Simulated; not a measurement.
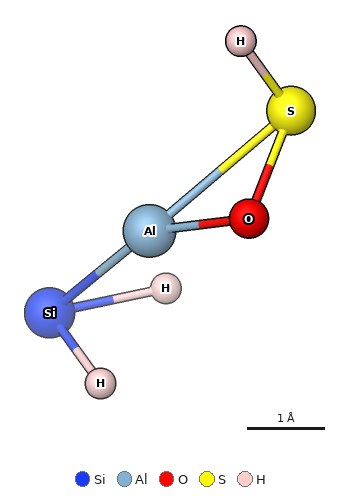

The structure as given in the input (ball-and-stick view, seen at an oblique angle). Sticks mark near contacts.

# Run report: AlSiH₃SO, single-point calculation

The run: single-point calculation of AlSiH₃SO. Method and program: RKS wB97M-V/def2-TZVPP.

The geometry comes from this level: PBE0-D4/def2-TZVP.

### The program's output
```
Functional definition: wB97M-V
  name "wB97M-V"
  cite "Mardirossian & Head-Gordon, J. Chem. Phys. 144, 214110 (2016) doi:10.1063/1.4952647"
  cite "Becke, J. Chem. Phys. 107, 8554 (1997) doi:10.1063/1.475007"
  cite "Vydrov & Van Voorhis, J. Chem. Phys. 133, 244103 (2010) doi:10.1063/1.3521275"
  # Of w^i u^j: cxij and so on, Table III.
  parameter omega = 0.3/bohr
  parameter cx = 0.15
  parameter cx01 = 1.007
  parameter cx10 = 0.259
  parameter css00 = 0.443
  parameter css04 = -1.437
  parameter css10 = -4.535
  parameter css20 = -3.390
  parameter css43 = 4.278
  parameter cos00 = 1.000
  parameter cos10 = 1.358
  parameter cos20 = 2.924
  parameter cos21 = -8.812
  parameter cos60 = -1.390
  parameter cos61 = 9.142
  parameter b = 6.0
  parameter c = 0.01
  gx(w, u) = 1 - cx + cx01*u + cx10*w
  gss(w, u) = css00 + css04*u^4 + css10*w + css20*w^2 + css43*w^4*u^3
  gos(w, u) = cos00 + cos10*w + (cos20 + cos21*u)*w^2 + (cos60 + cos61*u)*w^6
  exchange = spin_sum(e_x_unif_sr(omega)*gx(b97_w, b97_u_x)) + cx*exact_x_sr(omega) + exact_x_lr(omega)
  correlation = spin_sum(e_c_pw_mod_same_spin*gss(b97_w, b97_u_same))
      + integral(e_c_pw_mod_opposite_spin*gos(b97_w_opposite, b97_u_opposite)) + vv10(b, c)
1182 factors; their error is unknown
250 factors; integrals over basis functions are off by at most 1.0e-5 eV
mean field evaluation 1: about -27400.2596 eV, gradient 4.7e1 eV
mean field evaluation 2: about -27396.8540 eV, gradient 6.6e1 eV
mean field evaluation 4: about -27404.3181 eV, gradient 1.4e0 eV
mean field evaluation 8: about -27404.3358 eV, gradient 5.6e-2 eV
mean field evaluation 16: about -27404.3488 eV, gradient 9.7e-5 eV
mean field -27404.34877277 eV, -1007.0912420646 hartree, gradient 6.5e-5 eV, S^2 0.000000; 0 other end points of the search recorded, 0 dependent functions left out
reference -27404.34882101 eV, -1007.0912438372 hartree; 27, 27 occupied and 172, 172 virtual orbitals, 1182 factors
Total energy: -27404.34882101 eV, -1007.0912438372 hartree
```

This output came from the following input.

### The input
```yaml
crystal:
  periodic: [false, false, false]
  atoms:
    - {symbol: Si, position_ang: [-0.820240, 1.365039, -0.399146]}
    - {symbol: Al, position_ang: [0.208775, -0.477273, 0.494016]}
    - {symbol: O, position_ang: [0.858582, -2.107550, 0.501209]}
    - {symbol: S, position_ang: [2.305584, -1.615524, 1.155522]}
    - {symbol: H, position_ang: [-1.226669, -0.017182, -1.032668]}
    - {symbol: H, position_ang: [2.056666, -1.816795, 2.470163]}
    - {symbol: H, position_ang: [0.619229, 0.939678, -0.930605]}
basis:
  gaussian: {orbitals: def2-TZVPP}
hamiltonian: {xc: {name: wB97M-V}}
```

Command:
```bash
dft run in.yaml --threads 2 --pin off --events-out ev --progress --plain --max-ram 4352MiB
```

### Key numbers

```csv
quantity,value
outcome,converged
total energy,−27404.3488 eV
SCF solution under orbital rotations,stable
hardware,"2 threads of Intel Xeon, 15 GiB of memory available, shared host"
wall time,6 s (CPU time 11 s)
peak memory,0.5 GiB
```
